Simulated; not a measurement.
Single-point calculation, with input and output: Pt

The run: single-point calculation of Pt (Cmcm, 2 atoms in the cell). Method and program: DFT PBEsol, scalar-relativistic, plane waves, PAW, PAW set soft_1, no spin polarisation.

The structure derives from an entry of the Crystallography Open Database. Figures and captions count atoms from 1; the log counts them from 0 in places.

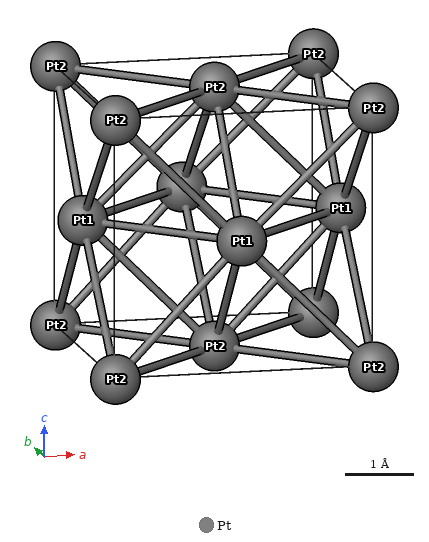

**Figure 1.** The structure (ball-and-stick view of the cell 2 times as large as that of the calculation, set on its symmetry axes, seen slightly off an axis; atoms are numbered from 1 in the order of the input). An atom can appear more than once, as a periodic image.

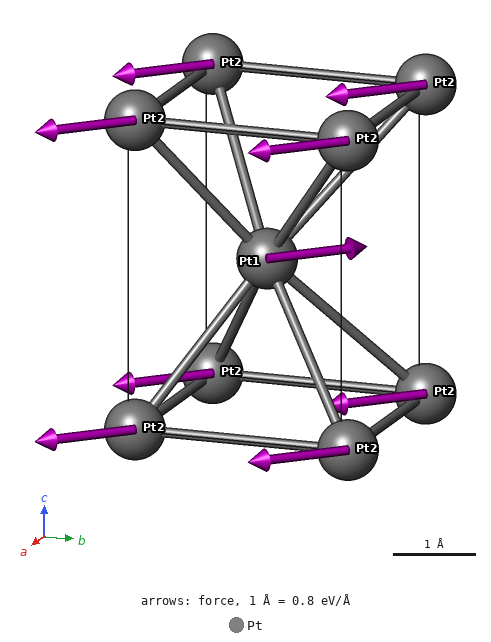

**Figure 2.** Forces on the atoms as pink arrows (ball-and-stick view of the cell of the calculation, seen slightly off an axis; atoms are numbered from 1 in the order of the input). The largest act on Pt1, Pt2 (1.08 eV/Å). The geometry is not a stationary point of this energy.

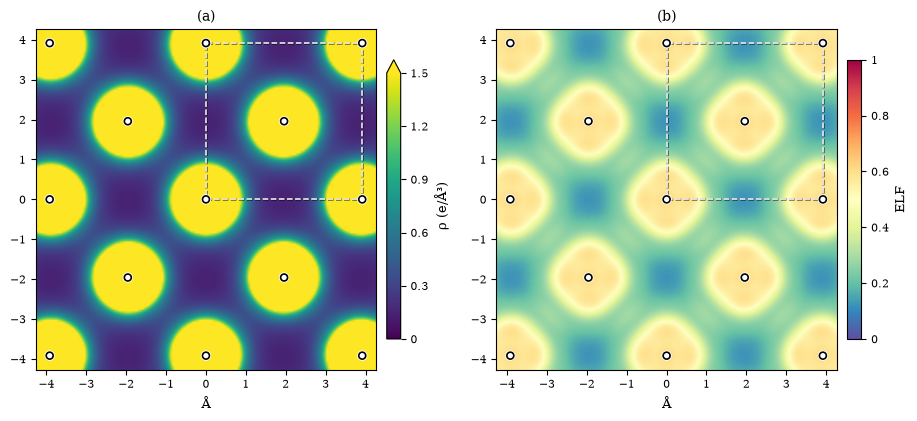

**Figure 3.** (a) valence charge density (pseudo); (b) ELF on the (001) plane of the conventional cell. Circles mark the nuclei in the plane (Pt). Pt–Pt (2.77 Å): ρ at the midpoint is about 0.38 e/Å³; the ELF is about 0.30 at the midpoint (no shared electron pair). Away from the nuclei the density in this plane falls to 0.14 e/Å³ at its lowest. The strong features right at Pt lie inside the PAW spheres (semicore, d or f shells) and say nothing about bonding. In a PAW calculation such maps are meaningful between the atoms, not at the nuclei.

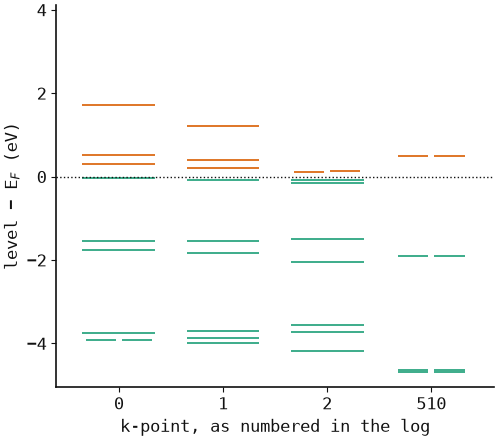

**Figure 4.** Kohn–Sham levels near the Fermi level (dotted) at the few k-points that the log prints; levels within 0.02 eV of each other stand side by side. The system is metallic on the full mesh.

The input and output of the run follow.

Input:
```yaml
crystal:
  lattice:
    - [0.0, -1.9589709029, -1.9589709029]
    - [0.0, 1.9589709029, -1.9589709029]
    - [3.9179418058, 0.0, 0.0]
  atoms:
    - { symbol: Pt, position: [0.5226649615, 0.4773350385, 0.5] }
    - { symbol: Pt, position: [-0.0226649615, 0.0226649615, 0.0] }
basis:
  ecutwfc: 420
kpoints:
  mp_grid: { grid: [16, 16, 12] }
hamiltonian:
  xc: pbesol
  pseudopotentials: { kind: paw, paw: { folder: soft_1 } }
scf:
  occupations: { method: gaussian, width: 0.15 }
output:
  forces: true
  stress: true
  eigenvalues: true
  write_density: true
  write_potential: true
  elf: true
  volumetric_format: npy
```

Launch command:
```bash
dft run input.yaml --threads 2 --pin off --max-ram 4096MiB --backend cpu --events-out ev --progress --plain --runs-dir out
```

What the program printed:
```
Warning: [file] the record states the generating functional pbe (its physics header spells it `PBE`), which answers neither for hamiltonian.xc's functional nor for the pbesol family's — results may be inconsistent (PPs are generated against a specific XC)
Engine: dft, aarch64-unknown-linux-gnu
Pseudopotentials: kind: paw
Pseudopotential: Pt, paw, valence charge 18, recommended cutoff 420 eV (normal), [file]
Functional definition: PBEsol
  exchange = pbesol_x
  correlation = pbesol_c
Crystal: 2 atoms, lattice volume = 30.071 Å³
Basis set: ecut = 420 eV, 585 PW (Γ), exchange–correlation on 40×40×54 points (8 copies of the dense FFT grid, shifted against one another)
Bands: 22, of which v1, the nominal top of the filled ones, is band 18 counted from 1 (17 counted from 0)
Symmetry: 8 space group operations
Space group: Cmcm (ITA 63), of the structure as read, at distance tolerance 3.1e-5 Å
k-points: 511 of 3072
Non-local potential: Pt, projectors of the file, l = 0: 3, l = 1: 2, l = 2: 2, l = 3: 1
PAW form: soft (Blöchl's): semilocal exchange-correlation on the pseudo side does not see the compensation charge
PAW frozen core: Pt, regenerated for the run's functional, and the local potential with it (the file was generated under x = pbe(κ = 0.804, μ = 0.2195149727645171), c = pbe(β = 0.06672455060314922))
PAW one-centre angular grid: Pt, 590 points (default); XC on 64 Gauss nodes
Initial density: superposition of atomic densities (chi_scale 0.1, normalization cell)
Initial wavefunctions: pseudopotential atomic-orbital guess
Functional: x = pbesol(κ = 0.804, μ = 0.12345679012345678), c = pbesol(β = 0.046)
SCF iter   1: F=—  HF=-24771.510399 eV  |F-HF|=—  |Δ(HF+E_count)|=         —  Δρ=9.27e-2  dr2=2.44e0  ethr=3.10e-3  ⟨swp⟩=4.2  Hψ=41372  notcnv=0
preconditioner: auto → Kerker (q_TF=auto, 2.811 Å⁻¹)  [metal: Δε(μ)=0.006 eV  Ē_g=9.271 eV  σ=0.150 eV  W_gap=0.02  n_scr=14 (ndim 8)  ℏωp=30.3 eV  f_vac=0.000  D(μ)=3.66/eV (n_scr^D=48)]
SCF iter   2: F=—  HF=-24770.898102 eV  |F-HF|=—  |Δ(HF+E_count)|=   6.12e-1  Δρ=4.83e-2  dr2=6.47e-1  ethr=3.10e-3  ⟨swp⟩=2.8  Hψ=21524  notcnv=0
SCF iter   3: F=—  HF=-24770.694841 eV  |F-HF|=—  |Δ(HF+E_count)|=   2.03e-1  Δρ=6.68e-3  dr2=6.69e-3  ethr=1.80e-3  ⟨swp⟩=2.0  Hψ=18167  notcnv=0
SCF iter   4: F=—  HF=-24770.694646 eV  |F-HF|=—  |Δ(HF+E_count)|=   1.96e-4  Δρ=9.30e-4  dr2=2.34e-4  ethr=1.86e-5  ⟨swp⟩=1.1  Hψ=15364  notcnv=0
SCF iter   5: F=—  HF=-24770.694647 eV  |F-HF|=—  |Δ(HF+E_count)|=   1.26e-6  Δρ=2.54e-4  dr2=1.35e-5  ethr=6.50e-7  ⟨swp⟩=2.2  Hψ=16431  notcnv=0
SCF iter   6: F=—  HF=-24770.694637 eV  |F-HF|=—  |Δ(HF+E_count)|=   9.41e-6  Δρ=4.22e-5  dr2=3.44e-7  ethr=3.74e-8  ⟨swp⟩=2.0  Hψ=17156  notcnv=0
SCF iter   7: F=-24770.694637 eV  HF=-24770.694637 eV  |F-HF|=1.43e-9  |Δ(HF+E_count)|=  1.56e-10  Δρ=6.24e-6  dr2=6.88e-9  ethr=2.78e-10  ⟨swp⟩=7.1  Hψ=61802  notcnv=0
SCF 1 converged in 7 iterations: F = -24770.694637 eV  dr2 = 6.88e-9
  greatest PAW one-centre occupation: 1.000 electrons in one spin orbital (limit 2), on the Pt atom at site 1 (counted from 0), in its partial waves of l = 0
SCF converged after 7 iterations
Free energy (F): -24770.694637 eV
Harris-Foulkes:  -24770.694637 eV  (|F-HF|=1.43e-9)
Internal energy: -24770.650211 eV  (E = F + TS)
E sigma→0 (E₀):  -24770.672424 eV
Entropy (-TS):   -0.044427 eV (-22.213 meV/atom)
Fermi energy:    23.325511 eV
--- Per-component energies (eV) ---
  E_band       = -261.353475
  E_kinetic    = 1194.392533
  E_local      = -2854.466373  (includes V_loc(G=0)·N_el)
  E_nonlocal   = 414.432912
  E_hartree    = 1083.370068
  E_xc         = -462.407898
  E_vxc        = -542.315065  (∫ρ·V_xc dr)
  E_paw        = -18691.834611  (= ΣΔE_a)
  E_vpaw       = -640.137688  (= ΣTr[D̂ρ^β])
  E_aug_tail   = 0.002215  (compensation charges beyond the density's cutoff)
  E_ewald      = -5454.713119
  E_core_change = 0.574062  (= ΣΔE_core)
  E_smearing   = -0.044427  (= −TS)
  E_closure    = 0.000000  (closes the sum)
  Σ components = -24770.694637   (vs F -24770.694637, Δ=0.00e0)
--- Forces (eV/Å), atoms counted from 1 ---
  atom   1  Pt     0.00000000     1.08382051     0.00000000
  atom   2  Pt     0.00000000    -1.08382051     0.00000000
  max |Σ_I F_I| component: 0.00e0 eV/Å
--- Stress (GPa, compression-positive) ---
        4.239062       0.000000       0.000000
        0.000000       2.914191       0.000000
        0.000000       0.000000      -0.051026
  P = ⅓ Tr σ = 2.3674 GPa (23.674 kbar)
--- Band table (eV; the first three rows and the last of 511) ---
  k-point 0: bands = ["-75.3249", "-75.2760", "-29.6874", "-29.3847", "-29.3560", "-29.1989", "-29.1885", "-29.1868", "12.9770", "16.1534", "16.6613", "19.4013", "19.4123", "19.5693", "21.5587", "21.7745", "23.2827", "23.6307", "23.8420", "25.0310", "32.1698", "34.8362"]
  k-point 1: bands = ["-75.3240", "-75.2769", "-29.6799", "-29.3826", "-29.3532", "-29.2063", "-29.1914", "-29.1897", "13.0718", "16.1886", "16.6947", "19.3444", "19.4500", "19.6220", "21.4903", "21.7828", "23.2558", "23.5317", "23.7338", "24.5457", "32.7996", "35.0049"]
  k-point 2: bands = ["-75.3216", "-75.2793", "-29.6580", "-29.3775", "-29.3448", "-29.2272", "-29.1999", "-29.1982", "13.3523", "16.2825", "16.7946", "19.1524", "19.5933", "19.7785", "21.2767", "21.8251", "23.1730", "23.2523", "23.4371", "23.4544", "34.3375", "35.4877"]
  k-point 510: bands = ["-75.2780", "-75.2780", "-29.5581", "-29.5581", "-29.5004", "-29.5004", "-29.3575", "-29.3575", "17.5434", "17.5434", "18.6280", "18.6280", "18.6983", "18.6983", "21.4252", "21.4252", "23.8248", "23.8248", "30.1369", "30.1369", "31.5829", "31.5829"]
```

Key numbers:

```csv
quantity,value
outcome,converged
space group (tolerance 0.01 Å),Cmcm (63)
electrons treated,36
free energy,−24770.6946 eV
Fermi energy,23.326 eV
gap on the k-point mesh,none (metallic)
pressure,2.37 GPa
largest force (length of the vector),1.084 eV/Å
hardware,"2 threads of Arm Neoverse N1, 98 GiB of memory available, shared host"
wall time,18 s (CPU time 34 s)
peak memory,0.51 GiB
```

Notes:

The program warns: the PAW datasets were made with another functional. Spin–orbit coupling is left out, which matters for Pt.
